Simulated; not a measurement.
# Na_Mg (0) in a 42-atom cell of Na2MgCl4 (Pbam), part 2 of 3

Wanted: the geometry of Na_Mg at charge 0 in Na2MgCl4 (Pbam), and the states that it brings. We take a cell of 42 host atoms with 1 Mg taken out and 1 Na put in.

Plane-wave PAW DFT, PBEsol; relaxation and single points of a defect supercell.

So far: Starting point; Relaxing the atoms, PBEsol.

## 2. Relaxing the atoms, PBEsol (continued)

Level of this step: plane-wave PAW DFT, PBEsol; relaxation of all atoms of a defect supercell.

Step by step:

```
step  energy less that of the first step (eV)  largest force component (eV/Å)
   1                                   0.0000                          1.1262
   2                                  -0.6619                          0.4347
   3                                  -0.8284                          0.0412
   4                                  -0.8311                          0.0265
   5                                  -0.8323                          0.0081
```

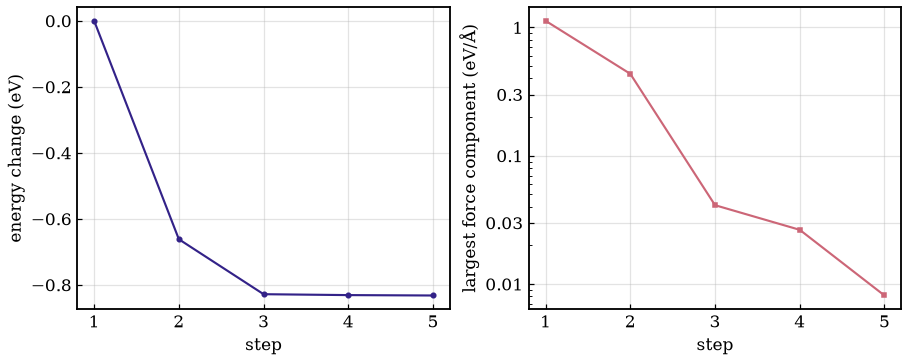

Energy and largest force along the relaxation.

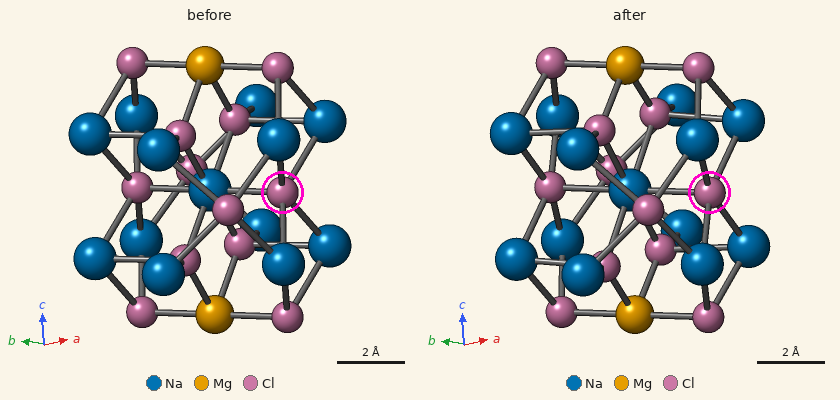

Before and after: the atoms that start within 5 Å of the centre. Cl37, which moves most, is ringed if it is among them.

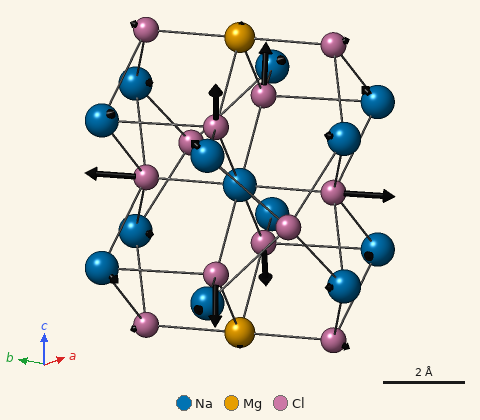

Displacements in the relaxation from the typed sites near the centre, exaggerated, the mean shift taken out; the longest in the cell stands for 0.23 Å.

The atoms that moved most (Å, from the sites as typed, ahead of the random displacement, the mean shift of all atoms taken out):

```
atom      dx      dy      dz  length
Cl37   0.118  -0.203  -0.007   0.235
Cl38  -0.115   0.203   0.008   0.233
Cl27   0.068   0.043  -0.184   0.201
Cl42  -0.063  -0.048   0.185   0.201
Cl41   0.070   0.043   0.181   0.199
Cl28  -0.065  -0.047  -0.179   0.196
Na30   0.005   0.047   0.025   0.054
Na15  -0.004  -0.047  -0.024   0.053
```

The largest force component ends at 0.0081 eV/Å, within the tolerance of 0.02 eV/Å. The energy fell by 0.83 eV, counted from the randomly displaced start.

Neighbours of Na33 at the end:

```
atom  distance (Å)
Cl38         2.688
Cl37         2.690
Cl28         2.737
Cl41         2.738
Cl42         2.739
Cl27         2.741
 Mg5         3.808
Mg19         3.809
```

## 3. Single point

This run also reports how far each state near the gap is spread, and the spin density at the nuclei.

Input file q0_M1.point/input.yaml:

```yaml
crystal:
  checkpoint: "../q0_M1.relax.run"
  host: checkpoint
basis:
  ecutwfc: 420
  xc_grid: 2
hamiltonian:
  xc: pbesol
kpoints:
  mp_grid: { grid: [1, 1, 1], shift: [0.25, 0.25, 0.25] }
magnetization:
  spin_polarized: true
  initial_magnetization: 1
  spin_locking: { lock_magnetization: hard }
scf:
  occupations: { method: fixed }
  max_iter: 60
output:
  forces: true
  eigenvalues: true
  charged_corrections:
    epsilon: [2.7, 2.76, 2.77]
    static_epsilon: [6.43, 8.7, 6.62]
    defect_position: [0.5, 0.5, 0.666667]
  eigenstates: { localisation: true }
  populations: true
  efg: {}
  band_densities: [{ bands: [v1, v1] }, { bands: [c1, c1] }]
  write_density: true
  write_potential: true
  volumetric_format: npy
checkpoint:
  read: "../q0_M1.relax.run"
  write: "../q0_M1.point.run"
  compress: false
  write_wavefunctions: false
  write_every: 100000
```

Launch:

```
dft run input.yaml --threads 2 --pin off --max-ram 3768MiB --backend cpu --events-out ev --progress --plain --runs-dir out
```

Numbers of over 12 decimals in the logs are rounded to 6 here.

Output:

```text
[...]
crystal.checkpoint: the structure is that of <dir>, a `relax` run, at its step 5: its result, under pbesol at a charge of 0 e; 42 atoms read, 0 with a starting moment; crystal.structure_sha256 for this input is
[...]
Crystal: 42 atoms, lattice volume = 922.779 Å³
Basis set: ecut = 420 eV, 18023 PW (Γ), exchange–correlation on 96×160×160 points (8 copies of the dense FFT grid, shifted against one another)
Bands: 210, of which v1, the nominal top of the filled ones, is band 168 counted from 1 (167 counted from 0)
Symmetry: 1 space group operations
[...]
k-points: 1
[...]
Stability of the state it starts from, as read at its close in the collinear treatment: not read negative (Ritz values of 1 − χ₀K, real part plus size of imaginary part, from 1.0 to 1.2, by its mixing steps under no symmetry); [...]
Starting moments: Σ|m| = 1 μB on 42 of 42 sites; this step starts from the density that it was given
[...]
SCF iter   1: F=—  HF=-54279.646600 eV  |F-HF|=—  |Δ(HF+E_count)|=         —  Δρ=6.87e-7 (↑5.59e-7 ↓6.87e-7)  dr2=1.84e-8  dr2_m=2.82e-10  M=1.000 μB ∫|m|=1.059 μB  β_m=0.30  ethr=1.74e-11  ⟨swp⟩=3.5  Hψ=1031  notcnv=0
[...]
SCF iter   2: F=-54279.646600 eV  HF=-54279.646600 eV  |F-HF|=1.50e-8  |Δ(HF+E_count)|=   8.54e-9  Δρ=4.73e-7 (↑4.25e-7 ↓4.73e-7)  dr2=9.27e-9  dr2_m=9.80e-11  M=1.000 μB ∫|m|=1.059 μB  ethr=5.51e-12  ⟨swp⟩=6.0  Hψ=1828  notcnv=0
SCF 1 converged in 2 iterations: F = -54279.646600 eV  dr2 = 9.27e-9
[...]
SCF converged after 2 iterations
[...]
Magnetization: 1.0000 μB (168.0000 up, 167.0000 down)
Absolute magnetization: 1.0593 μB (∫|ρ↑−ρ↓|, with the PAW one-centre terms)
[...]
Per-site moments (μB) at R_I (Å): [(0.00015849, 1.142079), (0.000159507, 1.142303), (3.167398762778717e-5, 1.139881), [... 39 left out ...]
Free energy (F): -54279.646600 eV
[...]
Internal energy: -54279.646600 eV  (E = F + TS)
E sigma→0 (E₀):  -54279.646600 eV
Fermi energy:    1.726054 (↑ 1.726054, ↓ 1.699347) eV
[...]
--- Forces (eV/Å), atoms counted from 1 ---
  atom   1  Na     0.00103528     0.00114244     0.00047675
  atom   2  Na    -0.00167816    -0.00246276     0.00088367
  [... 2 atoms left out ...]
  atom   5  Mg    -0.00161282    -0.00122935    -0.00136529
  [... 9 atoms left out ...]
  atom  15  Na    -0.00054370    -0.00105016     0.00019396
  [... 3 atoms left out ...]
  atom  19  Mg    -0.00153649    -0.00216707     0.00429541
  [... 7 atoms left out ...]
  atom  27  Cl    -0.00229865     0.00078397    -0.00297258
  atom  28  Cl     0.00046023     0.00236104     0.00007052
  [... 4 atoms left out ...]
  atom  33  Na     0.00284665     0.00067899    -0.00065539
  [... 3 atoms left out ...]
  atom  37  Cl    -0.00185067     0.00075310    -0.00040171
  atom  38  Cl    -0.00387972    -0.00257837    -0.00102573
  [... 2 atoms left out ...]
  atom  41  Cl    -0.00283774    -0.00176002     0.00043065
  atom  42  Cl    -0.00246230     0.00229533    -0.00021071
  max |Σ_I F_I| component: 5.41e-5 eV/Å
--- PAW observables at the nuclei: V_zz in 10²¹ V/m², potentials from the cell's mean, atoms counted from 1 ---
  [... 8 lines on atoms farther from the defect left out ...]
  atom   5  Mg V_zz =    -0.142993   η = 0.3911   by run symmetry: allowed
            electrostatic potential = -1097.444240 V   contact ρ = 7761.639150 e/Å³   contact ρ_s (e/Å³): all electrons -0.014864, valence -0.014308
  [... 18 lines on atoms farther from the defect left out ...]
  atom  15  Na V_zz =    -0.415375   η = 0.6393   by run symmetry: allowed
[...]
atom  19  Mg V_zz =    -0.142466   η = 0.3799   by run symmetry: allowed
[...]
atom  27  Cl V_zz =    -4.571496   η = 0.3381   by run symmetry: allowed
[...]
atom  28  Cl V_zz =    -4.182770   η = 0.3275   by run symmetry: allowed
[...]
atom  33  Na V_zz =    +0.208842   η = 0.8072   by run symmetry: allowed
[...]
atom  37  Cl V_zz =    +4.229727   η = 0.3837   by run symmetry: allowed
[...]
atom  38  Cl V_zz =    +4.129045   η = 0.3902   by run symmetry: allowed
[...]
atom  41  Cl V_zz =    -4.159708   η = 0.3499   by run symmetry: allowed
[...]
atom  42  Cl V_zz =    -4.587241   η = 0.3282   by run symmetry: allowed
[...]
--- Band table (eV) ---
[...]
--- Löwdin populations: 42 sites ---
  site symbol       q [e]    m [muB]
     0     Na      8.3086    -0.0004
     1     Na      8.3087    -0.0004
  [... 2 atoms left out ...]
     4     Mg      8.5016    -0.0009
  [... 9 atoms left out ...]
    14     Na      8.3074    -0.0011
  [... 3 atoms left out ...]
    18     Mg      8.5016    -0.0009
  [... 7 atoms left out ...]
    26     Cl      7.6154     0.0773
    27     Cl      7.6228     0.0663
  [... 4 atoms left out ...]
    32     Na      8.3279    -0.0016
  [... 3 atoms left out ...]
    36     Cl      7.5730     0.1319
    37     Cl      7.5746     0.1297
  [... 2 atoms left out ...]
    40     Cl      7.6235     0.0654
    41     Cl      7.6150     0.0778
  spilling = 0.003823 (of n_electrons = 335.000000)
--- Band densities, each state counted as filled ---
  window                                       electrons  max residual (eV)  cut levels
  bands: [v1, v1]                    1.000000 + 1.000000             8.1e-6           0
  bands: [c1, c1]                    1.000000 + 1.000000             4.0e-5           0
```

The job ended after 33 s (2 threads of Arm Neoverse V2, shared host; peak memory 1.9 GiB; 64 s of CPU time).

States next to the filling edge at the first k-point, on the run's own zero (eigenstates.tsv). The participation number counts the atoms that a state is spread over, of 42; bands count from 0.

```
spin  band  energy (eV)  occupation  participation  largest share on  share
down   161        1.573        1.00           19.8              Cl27   0.10
down   162        1.601        1.00           11.6              Cl38   0.18
down   163        1.619        1.00           20.7              Cl12   0.08
down   164        1.657        1.00           17.6              Cl41   0.14
down   165        1.659        1.00           12.9              Cl42   0.14
down   166        1.699        1.00           19.2              Cl28   0.09
down   167        1.829        0.00           16.7              Cl37   0.12
down   168        7.560        0.00           38.7              Mg34   0.04
down   169        8.306        0.00           37.2              Cl27   0.04
down   170        8.391        0.00           35.0              Mg34   0.06
down   171        8.560        0.00           20.9              Mg20   0.10
  up   162        1.538        1.00           22.3              Cl27   0.08
  up   163        1.573        1.00           18.7              Cl12   0.11
  up   164        1.595        1.00           20.9              Cl41   0.09
  up   165        1.620        1.00           13.3              Cl28   0.15
  up   166        1.647        1.00           21.6              Cl27   0.08
  up   167        1.726        1.00           22.4              Cl38   0.08
  up   168        7.552        0.00           38.7              Mg34   0.05
  up   169        8.292        0.00           37.3              Cl27   0.04
  up   170        8.383        0.00           35.2              Mg34   0.06
  up   171        8.554        0.00           20.9              Mg20   0.10
  up   172        8.740        0.00           33.4              Mg19   0.05
```

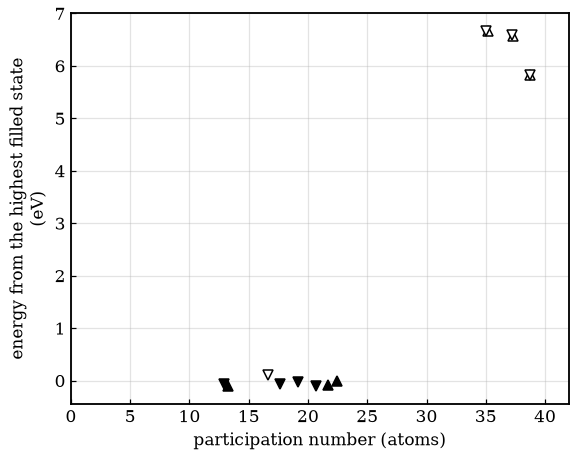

States next to the filling edge at the first k-point: energy against spread. Filled marks are occupied, open marks empty; triangles up and down are the spins.

Under PBEsol at one point at (¼, ¼, ¼), the highest filled state is spin up, spread over 22 of 42 atoms, and the lowest empty one, 0.10 eV above it, is spin down, spread over 17 of 42 atoms.

Valence electrons by atom (Löwdin), nearest atoms first, with the excess over far atoms of the same element, which can also hold differences between inequivalent host sites (the log counts sites from 0):

```
atom  distance from the centre (Å)  electrons  excess
Na33                          0.01      8.328   0.018
Cl38                          2.69      7.575  -0.069
Cl37                          2.69      7.573  -0.071
Cl28                          2.73      7.623  -0.021
Cl27                          2.73      7.615  -0.028
Cl41                          2.74      7.624  -0.020
Cl42                          2.75      7.615  -0.029
Mg19                          3.80      8.502  -0.001
```

The largest moments in the atoms' spheres: Cl37 0.11, Cl38 0.11, Cl42 0.06, Cl27 0.06, Cl28 0.05, Cl41 0.05 μB.

Isotropic hyperfine couplings from the contact spin densities (Fermi contact term with core polarisation, no dipolar part), the largest:

```
atom  isotope  distance from the centre (Å)  contact spin density (e/Å³)  A (MHz)
Cl37     35Cl                          2.69                       0.0506      3.3
Cl38     35Cl                          2.69                       0.0497      3.2
Na33     23Na                          0.01                      -0.0163     -2.9
Cl42     35Cl                          2.75                       0.0241      1.6
Cl27     35Cl                          2.73                       0.0239      1.6
Na30     23Na                          4.03                     -0.00818     -1.4
Na16     23Na                          4.03                     -0.00816     -1.4
Na15     23Na                          4.02                     -0.00812     -1.4
Na29     23Na                          4.04                     -0.00809     -1.4
Cl28     35Cl                          2.73                       0.0193      1.3
```

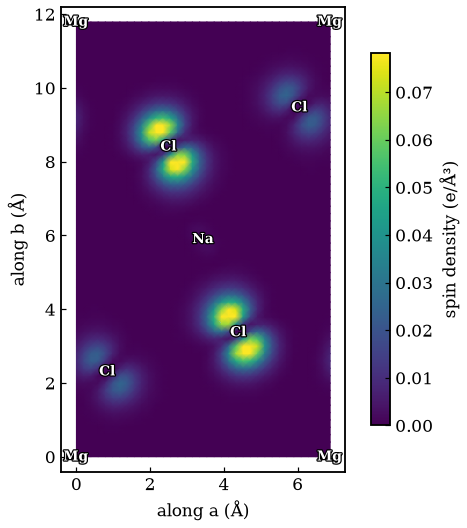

Spin density in the ab plane at fractional z = 0.667, through the centre, with atoms of Na and Mg and Cl within 0.45 Å of it.

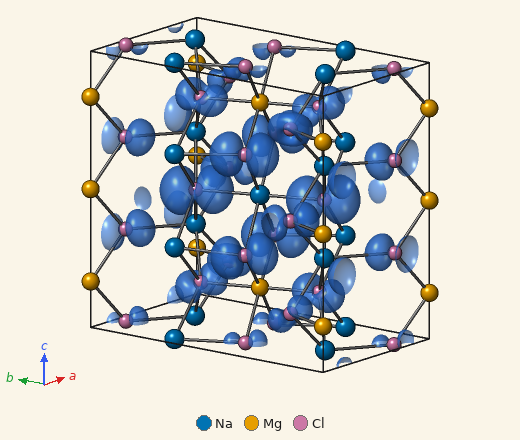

Surface of spin density = 0.0041 e/Å³, which holds about 70 % of the integral of its size.

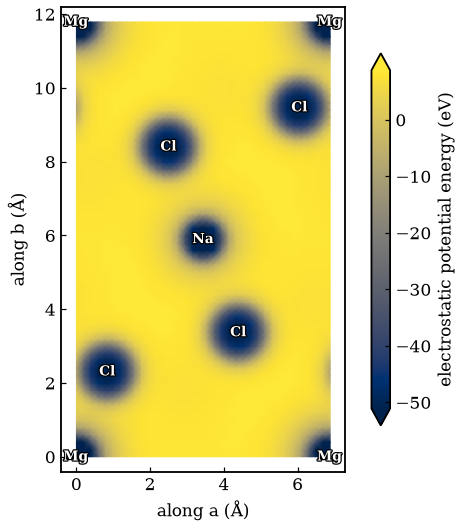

Electrostatic potential energy in the ab plane at fractional z = 0.667, through the centre, with atoms of Na and Mg and Cl within 0.45 Å of it. With pseudopotentials it is smooth inside the atoms' cores, unlike the true potential.

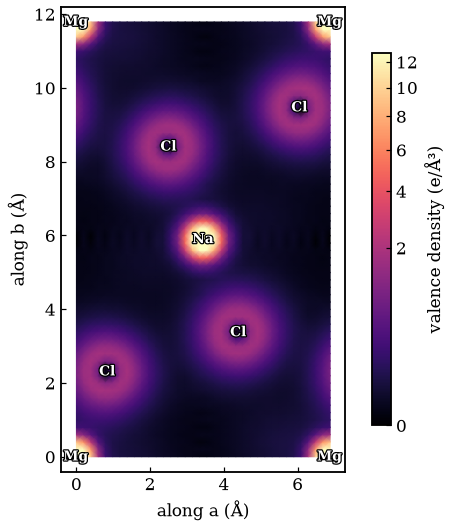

Valence density in the ab plane at fractional z = 0.667, through the centre, with atoms of Na and Mg and Cl within 0.45 Å of it. It is the smooth field of the valence electrons, not physical close to the nuclei. The colour scale is stretched toward low values.

[end of part 2 of 3]

[Logs are printed without paths, hosts, clocks, repeated set-up lines and the standing remarks that a program may print on its own settings, such as how far it seeks lower states.]

[Hosts, paths, dates, database ids (printed as entryN), source tags and the programs' standing remarks are cut or masked in the printed files.]

[A defect's name tells the site on which it was built; relaxed atoms can leave that site.]

[For some hosts the program warned that the k-mesh of the response run may be too coarse for force constants and the static dielectric constant; such warnings are not shown here.]
